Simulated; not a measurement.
# ZnO: from ε₂ to the dielectric constant ε∞

Zincite (ZnO), hexagonal, space group P6₃mc (No. 186), a = 3.249 Å and c = 5.206 Å. The response was computed with PBE, for independent particles, on a mesh of 18 × 18 × 9 k-points, with Gaussian lines of 0.25 eV full width. The field points across the optic axis.

All transitions between bands add to the electrons' share of the dielectric constant, ε∞, each weighted by the inverse of its energy.

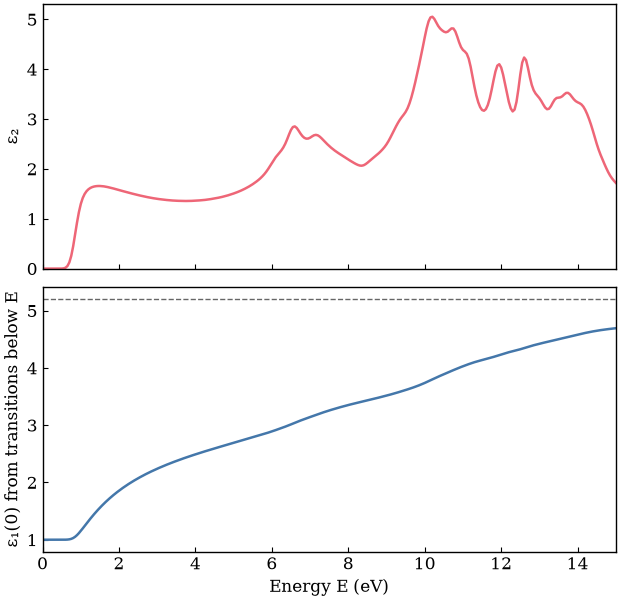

The lower curve adds up the transitions by ε₁(0) = 1 + (2/π) ∫ ε₂(E)/E dE, from zero to the energy on the axis. The dashed line marks where the run's own curve of ε₁ starts, 5.20. Half of what exceeds 1 is reached at 6.8 eV; transitions above 10 eV add 1.46. The integral ends at 4.69; the missing 0.50 belongs to transitions beyond the plot. Weighted with E instead of 1/E, the same integral counts electrons: up to 15 eV it comes to 3.7 electrons for each ZnO.

Local fields, left out here, as a rule lower ε∞. The attraction between electron and hole is left out; it would move strength to lower energies. Since PBE tends to underestimate gaps, a measured ε∞ is probably lower.

The run (SCF and optical response, PBE, ZnO, 4 atoms, k-mesh 8×8×5, cutoff 420 eV, dense mesh 18×18×9) took 54 s on 4 threads of Arm Neoverse V1, shared host.
